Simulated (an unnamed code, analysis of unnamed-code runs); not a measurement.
**YPO4 (I4_1/amd): H_i (4-fold void), q = −1**

One charge state (−1) of a hydrogen interstitial in YPO4 (I4_1/amd), run in a cell of 48 host atoms with 1 H put in.

Method: plane-wave PAW DFT, LDA; relaxation and single points of a defect supercell at fixed charge in a uniform background, in the unnamed code.

### 1. Set-up

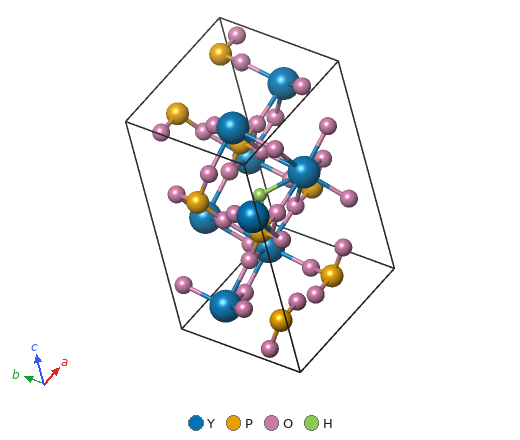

The starting structure, seen slightly off an axis (yttrium blue, phosphorus orange, oxygen pink, hydrogen green).

The cell holds 49 atoms: 8 Y, 8 P, 32 O and 1 H. Cell: a = 9.052 Å, b = 9.052 Å, c = 9.634 Å, α = 57.9°, β = 57.9°, γ = 64.3°. It derives from YPO4 (space group I4_1/amd). Nearest the centre at fractional (0.839, 0.286, 0.911): H49 at 0.00 Å, O17 at 1.92 Å, O40 at 1.92 Å, O28 at 1.92 Å, O35 at 1.92 Å, Y8 at 2.29 Å, Y1 at 2.29 Å, O44 at 2.73 Å. The cell carries charge −1.

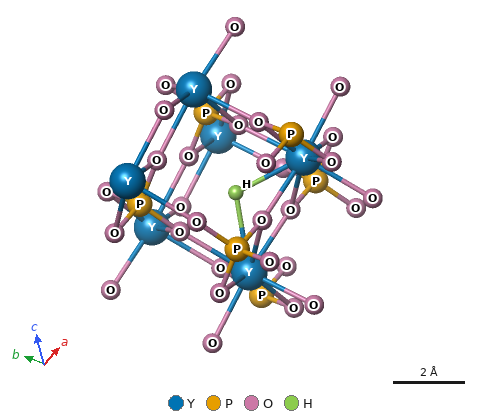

The atoms within 5 Å of the centre.

Structure file:

```xyz
49
Lattice="0.0000 6.8120 5.9613 6.8120 0.0000 5.9613 6.8120 6.8120 0.0000" Properties=species:S:1:pos:R:3 pbc="T T T"
Y     0.0000    0.0000    0.0000
Y     3.4060    3.4060    2.9807
Y     6.8120    6.8120    5.9613
Y    10.2180   10.2180    8.9420
Y    10.2180    6.8120    4.4710
Y     6.8120    3.4060    7.4517
Y     3.4060    6.8120    4.4710
Y     6.8120   10.2180    7.4517
P     6.8120    3.4060    4.4710
P    10.2180    6.8120    7.4517
P     6.8120   10.2180    4.4710
P     3.4060    6.8120    7.4517
P     3.4060    3.4060    0.0000
P     6.8120    6.8120    2.9807
P     3.4060    3.4060    5.9613
P     6.8120    6.8120    8.9420
O     6.8120    5.6115    2.0204
O    10.2180    9.0175    5.0011
O     6.8120    5.6115    7.9817
O     3.4060    9.0175    5.0011
O    11.4185    6.8120    6.4914
O     1.2005    3.4060    3.5107
O     4.6065    6.8120    6.4914
O     8.0125   10.2180    9.4721
O     5.6115    3.4060    3.5107
O     9.0175    6.8120    6.4914
O    12.4235   10.2180    9.4721
O     2.2055    6.8120    6.4914
O    10.2180    4.6065    5.0011
O     6.8120    8.0125    2.0204
O     3.4060    4.6065    5.0011
O     6.8120    8.0125    7.9817
O     9.0175    3.4060    6.9216
O     5.6115    6.8120    3.9409
O     9.0175   10.2180    6.9216
O     5.6115    6.8120    9.9022
O     3.4060    1.2005    2.4506
O     6.8120    4.6065    5.4312
O    10.2180    8.0125    8.4119
O     6.8120   11.4185    5.4312
O     6.8120    2.2055    5.4312
O     3.4060    5.6115    2.4506
O     6.8120    9.0175    5.4312
O    10.2180   12.4235    8.4119
O     8.0125    6.8120    3.9409
O     4.6065    3.4060    6.9216
O     8.0125    6.8120    9.9022
O     4.6065   10.2180    6.9216
H     8.1507   11.9210    6.7065
```

The host's dielectric constants go in as inputs: (3.21, 3.21, 3.63) for the electrons alone, (8.66, 8.66, 9.87) with the ions, from a response run on this crystal (DFPT, PBEsol) at that run's own cell.

The cell's shortest repeat is 9.1 Å.

### 2. Geometry, LDA

Random displacements of about 0.03 Å break the site symmetry at the start, so that the relaxation can reach a distorted minimum if there is one. Forces are taken at the zone centre alone. The cell holds 1 electron more than the neutral one, with a uniform background that keeps it neutral on the whole.

qm1.relax_smeared/input.yaml reads:

```yaml
crystal:
  lattice:
    - [0.0, 6.81200322, 5.96132021]
    - [6.81200322, 0.0, 5.96132021]
    - [6.81200322, 6.81200322, 0.0]
  atoms:
    - { symbol: "Y", position: [0.0, 0.0, 0.0] }
    - { symbol: "Y", position: [0.25, 0.25, 0.25] }
    - { symbol: "Y", position: [0.5, 0.5, 0.5] }
    - { symbol: "Y", position: [0.75, 0.75, 0.75] }
    - { symbol: "Y", position: [0.125, 0.625, 0.875] }
    - { symbol: "Y", position: [0.375, 0.875, 0.125] }
    - { symbol: "Y", position: [0.625, 0.125, 0.375] }
    - { symbol: "Y", position: [0.875, 0.375, 0.625] }
    - { symbol: P, position: [0.125, 0.625, 0.375] }
    - { symbol: P, position: [0.375, 0.875, 0.625] }
    - { symbol: P, position: [0.625, 0.125, 0.875] }
    - { symbol: P, position: [0.875, 0.375, 0.125] }
    - { symbol: P, position: [0.0, 0.0, 0.5] }
    - { symbol: P, position: [0.25, 0.25, 0.75] }
    - { symbol: P, position: [0.5, 0.5, 0.0] }
    - { symbol: P, position: [0.75, 0.75, 0.25] }
    - { symbol: O, position: [0.08134623, 0.25757404, 0.74242596] }
    - { symbol: O, position: [0.33134623, 0.50757404, 0.99242596] }
    - { symbol: O, position: [0.58134623, 0.75757404, 0.24242596] }
    - { symbol: O, position: [0.83134623, 0.00757404, 0.49242596] }
    - { symbol: O, position: [0.20634623, 0.88257404, 0.79365377] }
    - { symbol: O, position: [0.45634623, 0.13257404, 0.04365377] }
    - { symbol: O, position: [0.70634623, 0.38257404, 0.29365377] }
    - { symbol: O, position: [0.95634623, 0.63257404, 0.54365377] }
    - { symbol: O, position: [0.13257404, 0.45634623, 0.36742596] }
    - { symbol: O, position: [0.38257404, 0.70634623, 0.61742596] }
    - { symbol: O, position: [0.63257404, 0.95634623, 0.86742596] }
    - { symbol: O, position: [0.88257404, 0.20634623, 0.11742596] }
    - { symbol: O, position: [0.00757404, 0.83134623, 0.66865377] }
    - { symbol: O, position: [0.25757404, 0.08134623, 0.91865377] }
    - { symbol: O, position: [0.50757404, 0.33134623, 0.16865377] }
    - { symbol: O, position: [0.75757404, 0.58134623, 0.41865377] }
    - { symbol: O, position: [0.16865377, 0.99242596, 0.33134623] }
    - { symbol: O, position: [0.41865377, 0.24242596, 0.58134623] }
    - { symbol: O, position: [0.66865377, 0.49242596, 0.83134623] }
    - { symbol: O, position: [0.91865377, 0.74242596, 0.08134623] }
    - { symbol: O, position: [0.04365377, 0.36742596, 0.13257404] }
    - { symbol: O, position: [0.29365377, 0.61742596, 0.38257404] }
    - { symbol: O, position: [0.54365377, 0.86742596, 0.63257404] }
    - { symbol: O, position: [0.79365377, 0.11742596, 0.88257404] }
    - { symbol: O, position: [0.11742596, 0.79365377, 0.20634623] }
    - { symbol: O, position: [0.36742596, 0.04365377, 0.45634623] }
    - { symbol: O, position: [0.61742596, 0.29365377, 0.70634623] }
    - { symbol: O, position: [0.86742596, 0.54365377, 0.95634623] }
    - { symbol: O, position: [0.24242596, 0.41865377, 0.75757404] }
    - { symbol: O, position: [0.49242596, 0.66865377, 0.00757404] }
    - { symbol: O, position: [0.74242596, 0.91865377, 0.25757404] }
    - { symbol: O, position: [0.99242596, 0.16865377, 0.50757404] }
  supercell: [1, 1, 1]
  defects:
    - { interstitial: { symbol: H, position: [0.839241, 0.285759, 0.910759] } }
total_charge: -1
basis:
  ecutwfc: 420
  xc_grid: 2
hamiltonian:
  xc: lda
kpoints:
  mp_grid: { grid: [1, 1, 1] }
scf:
  occupations: { method: fermi_dirac, width: 0.01 }
  max_iter: 80
output:
  forces: true
  charged_corrections: { epsilon: [3.21, 3.21, 3.63], static_epsilon: [8.66, 8.66, 9.87] }
relax:
  f_tol: 0.01
  max_steps: 80
  random_displacement: { amplitude: 0.03, seed: 2759 }
checkpoint:
  write: "../qm1.relax_smeared.run"
  compress: false
  write_wavefunctions: true
  write_every: 100000
```

Started as:

```console
> dft run input.yaml --threads 4 --pin off --max-ram 7536MiB --backend cpu --events-out ev --progress --plain --runs-dir out
```

Numbers of over 12 decimals in the logs are rounded to 6 here.

What it wrote:

```text
[... repeated set-up lines and file paths are left out, and long positions are rounded to six places ...]
Engine: dft, aarch64-unknown-linux-gnu
Pseudopotentials: kind: paw
Pseudopotential: Y, paw, valence charge 11, recommended cutoff 420 eV (normal), Y.paw
Pseudopotential: P, paw, valence charge 5, recommended cutoff 420 eV (normal), P.paw
Pseudopotential: O, paw, valence charge 6, recommended cutoff 420 eV (normal), O.paw
Pseudopotential: H, paw, valence charge 1, recommended cutoff 420 eV (normal), H.paw
Functional definition: SPW92
  exchange = slater_x
  correlation = pw_c
Crystal: 49 atoms, lattice volume = 553.251 Å³
Basis set: ecut = 420 eV, 10759 PW (Γ), exchange–correlation on 128×128×144 points (8 copies of the dense FFT grid, shifted against one another)
Bands: 210, of which v1, the nominal top of the filled ones, is band 161 counted from 1 (160 counted from 0)
Symmetry: 1 space group operations
k-points: 1
Non-local potential: Y, projectors of the file, l = 0: 3, l = 1: 2, l = 2: 2, l = 3: 1
Non-local potential: P, projectors of the file, l = 0: 2, l = 1: 2, l = 2: 2
Non-local potential: O, projectors of the file, l = 0: 2, l = 1: 2, l = 2: 1
Non-local potential: H, projectors of the file, l = 0: 2, l = 1: 1
PAW form: soft (Blöchl's): semilocal exchange-correlation on the pseudo side does not see the compensation charge
PAW frozen core: Y, regenerated for the run's functional, and the local potential with it (the file was generated under x = pbe(κ = 0.804, μ = 0.219515), c = pbe(β = 0.066725))
PAW frozen core: P, regenerated for the run's functional, and the local potential with it (the file was generated under x = pbe(κ = 0.804, μ = 0.219515), c = pbe(β = 0.066725))
PAW frozen core: O, regenerated for the run's functional, and the local potential with it (the file was generated under x = pbe(κ = 0.804, μ = 0.219515), c = pbe(β = 0.066725))
PAW one-centre angular grid: Y, 590 points (default); XC on 64 Gauss nodes
PAW one-centre angular grid: P, 110 points (default); XC on 64 Gauss nodes
PAW one-centre angular grid: O, 110 points (default); XC on 64 Gauss nodes
PAW one-centre angular grid: H, 110 points (default); XC on 64 Gauss nodes
Initial density: superposition of atomic densities (neutral atoms scaled as one to the charged cell's electrons: chi_scale 0, normalization atom), corrected by the library's trained network
Initial wavefunctions: pseudopotential atomic-orbital guess
Functional: x = slater, c = lda
SCF iter   1: F=—  HF=-53613.955343 eV  |F-HF|=—  |Δ(HF+E_count)|=         —  Δρ=3.11e-2  dr2=7.72e0  ethr=1.77e-3  ⟨swp⟩=8.0  Hψ=1049  notcnv=0  defer=12
preconditioner: auto → Resta (q_TF=auto, 2.493 Å⁻¹)  ε∞=3.7  [insulator: Δε(μ)=2.882 eV  Ē_g=16.677 eV  σ=0.010 eV  W_gap=1.00  n_scr=152 (ndim 8)  ℏωp=27.6 eV  f_vac=0.028  D(μ)=0.00/eV (n_scr^D=0)  ε∞_Penn≈3.7]
SCF iter   2: F=—  HF=-53611.904981 eV  |F-HF|=—  |Δ(HF+E_count)|=    2.05e0  Δρ=9.80e-3  dr2=7.88e-1  ethr=1.77e-3  ⟨swp⟩=2.0  Hψ=343  notcnv=0  defer=44
SCF iter   3: F=—  HF=-53611.693182 eV  |F-HF|=—  |Δ(HF+E_count)|=   2.12e-1  Δρ=3.92e-3  dr2=8.54e-2  ethr=2.45e-4  ⟨swp⟩=4.0  Hψ=379  notcnv=0  defer=44
SCF iter   4: F=—  HF=-53611.674054 eV  |F-HF|=—  |Δ(HF+E_count)|=   1.91e-2  Δρ=1.94e-3  dr2=1.55e-2  ethr=2.65e-5  ⟨swp⟩=3.0  Hψ=230  notcnv=0  defer=44
SCF iter   5: F=—  HF=-53611.671372 eV  |F-HF|=—  |Δ(HF+E_count)|=   2.68e-3  Δρ=7.15e-4  dr2=4.10e-3  ethr=4.81e-6  ⟨swp⟩=3.0  Hψ=275  notcnv=0  defer=44
SCF iter   6: F=—  HF=-53611.670647 eV  |F-HF|=—  |Δ(HF+E_count)|=   7.25e-4  Δρ=2.30e-4  dr2=2.64e-4  ethr=1.27e-6  ⟨swp⟩=3.0  Hψ=271  notcnv=0  defer=44
SCF iter   7: F=—  HF=-53611.671896 eV  |F-HF|=—  |Δ(HF+E_count)|=   1.25e-3  Δρ=8.70e-5  dr2=6.62e-5  ethr=8.19e-8  ⟨swp⟩=3.0  Hψ=317  notcnv=0  defer=44
SCF iter   8: F=—  HF=-53611.671887 eV  |F-HF|=—  |Δ(HF+E_count)|=   9.51e-6  Δρ=2.55e-5  dr2=2.87e-6  ethr=2.06e-8  ⟨swp⟩=3.0  Hψ=248  notcnv=0  defer=44
SCF iter   9: F=-53611.671885 eV  HF=-53611.671887 eV  |F-HF|=1.08e-6  |Δ(HF+E_count)|=   8.50e-8  Δρ=1.30e-5  dr2=1.40e-6  ethr=7.76e-10  ⟨swp⟩=6.0  Hψ=624  notcnv=0
SCF 1 converged in 9 iterations: F = -53611.671885 eV  dr2 = 1.40e-6
  greatest PAW one-centre occupation: 0.993 electrons in one spin orbital (limit 2), on the Y atom at site 1 (counted from 0), in its partial waves of l = 0
relax step   1: F+E_penalty+E_count = -53611.67188545 eV  Δ(F+E_penalty+E_count) = +0.000e0 eV  max|allowed force component| = 3.170e0 eV/Å  Δτ_max = 0.0000 Å  (9 SCF iters, dr2 threshold 2.50e-6 eV, accepted)
[... the SCF cycles and remarks between the steps are left out from here to the last step ...]
relax step   2: F+E_penalty+E_count = -53613.74657970 eV  Δ(F+E_penalty+E_count) = -2.075e0 eV  max|allowed force component| = 1.958e0 eV/Å  Δτ_max = 0.1949 Å  (6 SCF iters, dr2 threshold 1.00e-4 eV, accepted)
relax step   3: F+E_penalty+E_count = -53614.31338037 eV  Δ(F+E_penalty+E_count) = -5.668e-1 eV  max|allowed force component| = 8.546e-1 eV/Å  Δτ_max = 0.1939 Å  (6 SCF iters, dr2 threshold 1.00e-4 eV, accepted)
relax step   4: F+E_penalty+E_count = -53614.35461948 eV  Δ(F+E_penalty+E_count) = -4.124e-2 eV  max|allowed force component| = 5.797e-1 eV/Å  Δτ_max = 0.2000 Å  (6 SCF iters, dr2 threshold 1.00e-4 eV, accepted)
relax step   5: F+E_penalty+E_count = -53614.44139192 eV  Δ(F+E_penalty+E_count) = -8.677e-2 eV  max|allowed force component| = 7.387e-1 eV/Å  Δτ_max = 0.2000 Å  (5 SCF iters, dr2 threshold 6.40e-5 eV, accepted)
relax step   6: F+E_penalty+E_count = -53614.51763017 eV  Δ(F+E_penalty+E_count) = -7.624e-2 eV  max|allowed force component| = 4.699e-2 eV/Å  Δτ_max = 0.1301 Å  (5 SCF iters, dr2 threshold 1.00e-4 eV, accepted)
relax step   7: F+E_penalty+E_count = -53614.51763167 eV  Δ(F+E_penalty+E_count) = -1.496e-6 eV  max|allowed force component| = 4.736e-2 eV/Å  Δτ_max = 0.0000 Å  (4 SCF iters, accepted)
relax step   8: F+E_penalty+E_count = -53614.51866143 eV  Δ(F+E_penalty+E_count) = -1.030e-3 eV  max|allowed force component| = 2.353e-2 eV/Å  Δτ_max = 0.0073 Å  (6 SCF iters, dr2 threshold 1.40e-7 eV, accepted)
relax step   9: F+E_penalty+E_count = -53614.51872820 eV  Δ(F+E_penalty+E_count) = -6.677e-5 eV  max|allowed force component| = 1.022e-3 eV/Å  Δτ_max = 0.0018 Å  (4 SCF iters, dr2 threshold 1.37e-7 eV, accepted)
iter 1 solved again at ethr=3.02e-11 eV; its pass at ethr=3.10e-3 eV (dr2=9.72e-8 eV) is discarded
SCF iter   1: F=—  HF=-53614.518728 eV  |F-HF|=—  |Δ(HF+E_count)|=         —  Δρ=4.79e-6  dr2=9.71e-8  ethr=3.02e-11  ⟨swp⟩=1.0  Hψ=585  notcnv=0  defer=44
SCF iter   2: F=-53614.518728 eV  HF=-53614.518728 eV  |F-HF|=6.96e-9  |Δ(HF+E_count)|=   8.01e-9  Δρ=2.62e-6  dr2=3.60e-8  ethr=3.02e-11  ⟨swp⟩=3.0  Hψ=472  notcnv=0
SCF 10 converged in 2 iterations: F = -53614.518728 eV  dr2 = 3.60e-8
relax step  10: F+E_penalty+E_count = -53614.51872821 eV  Δ(F+E_penalty+E_count) = -8.833e-9 eV  max|allowed force component| = 9.730e-4 eV/Å  Δτ_max = 0.0000 Å  (2 SCF iters, accepted)
NSCF: frozen V_eff on 1 k-points
the band table was solved once a step of the walk had ended and its energy, with any forces and stress, was formed, with the checks that follow a solve (986 applications of the Hamiltonian). They found nothing against the state; [...]
SCF converged after 2 iterations
Free energy (F): -53614.518728 eV
Harris-Foulkes:  -53614.518728 eV  (|F-HF|=6.96e-9)
Internal energy: -53614.518728 eV  (E = F + TS)
E sigma→0 (E₀):  -53614.518728 eV
Fermi energy:    11.093539 eV
--- Per-component energies (eV) ---
  E_band       = -1107.400135
  E_kinetic    = 8795.963898
  E_local      = -16626.498687  (includes V_loc(G=0)·N_el)
  E_nonlocal   = 2289.703517
  E_hartree    = 5650.266777
  E_xc         = -4247.464411
  E_vxc        = -5143.285763  (∫ρ·V_xc dr)
  E_paw        = -30846.683907  (= ΣΔE_a)
  E_vpaw       = -1723.897386  (= ΣTr[D̂ρ^β])
  E_aug_tail   = 0.080970  (compensation charges beyond the density's cutoff)
  E_ewald      = -18636.563871
  E_core_change = 6.676986  (= ΣΔE_core)
  E_smearing   = -0.000000  (= −TS)
  E_closure    = 0.000000  (closes the sum)
  E_deformation_potential = -16.977077  (in the stress; not in F)
  Σ components = -53614.518728   (vs F -53614.518728, Δ=0.00e0)
--- Forces (eV/Å), atoms counted from 1 ---
  atom   1  Y     -0.00020696     0.00088794    -0.00020008
  atom   2  Y      0.00032966     0.00005359     0.00069014
  [... 5 atoms left out ...]
  atom   8  Y      0.00002846    -0.00044327     0.00064495
  [... 3 atoms left out ...]
  atom  12  P     -0.00002470     0.00002129     0.00023416
  [... 4 atoms left out ...]
  atom  17  O      0.00014887     0.00020414     0.00006989
  [... 10 atoms left out ...]
  atom  28  O      0.00012981    -0.00020766    -0.00014846
  [... 2 atoms left out ...]
  atom  31  O     -0.00043225    -0.00021624    -0.00013583
  [... 3 atoms left out ...]
  atom  35  O      0.00054291     0.00014985    -0.00055951
  [... 4 atoms left out ...]
  atom  40  O      0.00058518     0.00012853    -0.00004608
  [... 3 atoms left out ...]
  atom  44  O     -0.00018578     0.00016114    -0.00003760
  [... 4 atoms left out ...]
  atom  49  H      0.00081789     0.00022499    -0.00008001
  max |Σ_I F_I| component: 9.03e-5 eV/Å
--- Charged-cell corrections in eV (Makov–Payne, q = -1.000 e, ε = [8.660, 8.660, 9.870]) ---
  F (periodic)     = -53614.518728  (uncorrected; the corrections below are reported, never added to it)
  E_corr1          = +0.280005  (monopole, q²α_M/2ε̄L, of the cell on which ε is isotropic)
  F Makov-Payne    = -53614.238723  (F + E_corr1; no measured alignment; for a localised charge, not one spread in a band: unchecked)
  no potential alignment in this run, which stands beside a crystal: run the host's input off dft write-host-input, and read the two finished runs by dft place-levels (neither reads a slab, a wire or a sheet, whose cell leaves a vacuum)
--- Band table (eV) ---
  k-point 0: bands = ["-32.6025", "-32.5903", "-32.5875", "-32.5770", [... 202 left out ...] "16.5671", "16.7065", "16.7659", "16.8263"]
--- Relaxed structure (10 steps of the walk, 10 accepted, 0 SCFs on fresh bases) ---
  F+E_penalty+E_count = -53614.51872821 eV   max|allowed force component| = 9.730e-4 eV/Å
  atoms:
    - { symbol: Y, position: [-0.010902, 0.021444, -0.010373] }
    - { symbol: Y, position: [0.249852, 0.250775, 0.252417] }
    [... 5 atoms left out ...]
    - { symbol: Y, position: [0.875761, 0.364714, 0.646336] }
    [... 3 atoms left out ...]
    - { symbol: P, position: [0.879153, 0.373011, 0.130614] }
    [... 4 atoms left out ...]
    - { symbol: O, position: [0.125771, 0.242312, 0.701724] }
    [... 10 atoms left out ...]
    - { symbol: O, position: [0.898998, 0.190662, 0.142894] }
    [... 2 atoms left out ...]
    - { symbol: O, position: [0.512827, 0.333347, 0.160502] }
    [... 3 atoms left out ...]
    - { symbol: O, position: [0.643395, 0.517981, 0.815564] }
    [... 4 atoms left out ...]
    - { symbol: O, position: [0.806142, 0.076792, 0.867189] }
    [... 3 atoms left out ...]
    - { symbol: O, position: [0.869270, 0.535588, 0.958275] }
    [... 4 atoms left out ...]
    - { symbol: H, position: [0.845994, 0.279485, 0.904408] }
```

The job ended after 26 s (4 threads of Arm Neoverse V1, shared host; peak memory 0.72 GiB; 91 s of CPU time).

The steps of the relaxation:

| step | energy less that of the first step (eV) | largest force component (eV/Å) |
| --- | --- | --- |
| 1 | 0.0000 | 3.1703 |
| 2 | -2.0747 | 1.9577 |
| 3 | -2.6415 | 0.8546 |
| 4 | -2.6827 | 0.5797 |
| 5 | -2.7695 | 0.7387 |
| 6 | -2.8457 | 0.0470 |
| 7 | -2.8457 | 0.0474 |
| 8 | -2.8468 | 0.0235 |
| 9 | -2.8468 | 0.0010 |
| 10 | -2.8468 | 0.0010 |

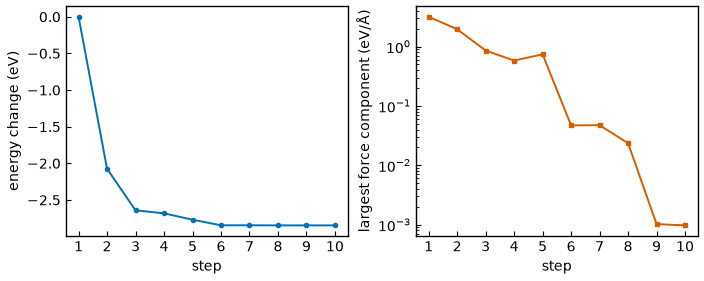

Energy and largest force along the relaxation.

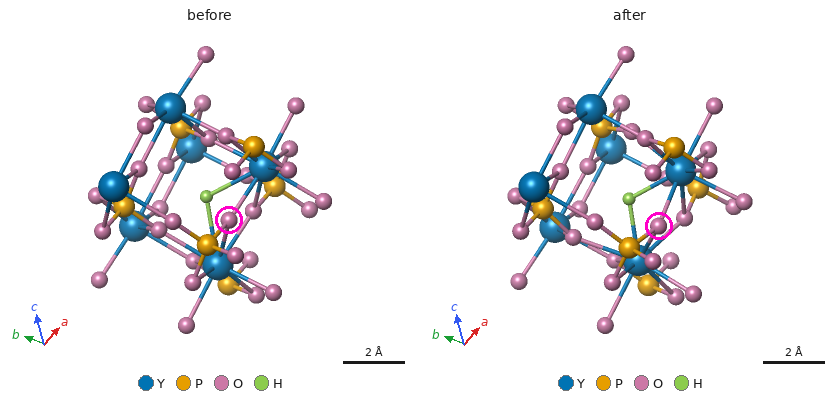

Before and after: the atoms that start within 5 Å of the centre. O40, which moves most, is ringed if it is among them.

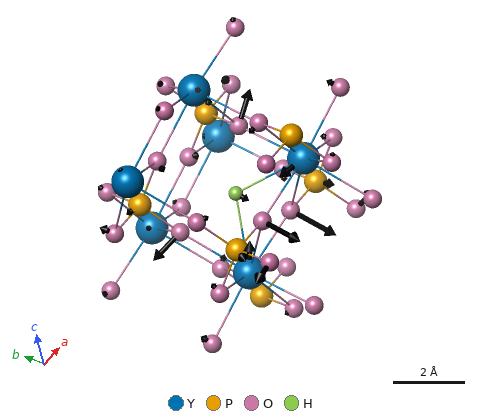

Displacements in the relaxation from the typed sites near the centre, exaggerated, the mean shift taken out; the longest in the cell stands for 0.42 Å.

The atoms that moved most (Å, from the sites as typed, ahead of the random displacement, the mean shift of all atoms taken out):

| atom | dx | dy | dz | length |
| --- | --- | --- | --- | --- |
| O40 | -0.381 | -0.023 | -0.171 | 0.418 |
| O17 | -0.381 | 0.022 | 0.171 | 0.418 |
| O28 | 0.067 | 0.282 | 0.001 | 0.290 |
| O35 | 0.067 | -0.282 | -0.001 | 0.290 |
| O27 | -0.019 | -0.201 | -0.127 | 0.239 |
| O34 | -0.018 | 0.201 | 0.127 | 0.238 |
| Y1 | 0.076 | -0.148 | 0.060 | 0.177 |
| Y8 | 0.076 | 0.148 | -0.060 | 0.176 |

The largest force component ends at 0.0010 eV/Å, within the tolerance of 0.01 eV/Å. The energy fell by 2.85 eV, counted from the randomly displaced start.

Neighbours of H49 at the end:

| atom | distance (Å) |
| --- | --- |
| Y1 | 2.067 |
| Y8 | 2.068 |
| O35 | 2.242 |
| O28 | 2.242 |
| O17 | 2.244 |
| O40 | 2.244 |
| O31 | 2.740 |
| O44 | 2.740 |

(Part 1 of 2 ends here.)

[Logs are printed without paths, hosts, clocks, repeated set-up lines and the standing remarks that a program may print on its own settings, such as how far it seeks lower states.]

[Hosts, paths, dates, database ids (printed as entryN), source tags and the programs' standing remarks are cut or masked in the printed files.]

[A defect's name tells the site on which it was built; relaxed atoms can leave that site.]

[For some hosts the program warned that the k-mesh of the response run may be too coarse for force constants and the static dielectric constant; such warnings are not shown here.]
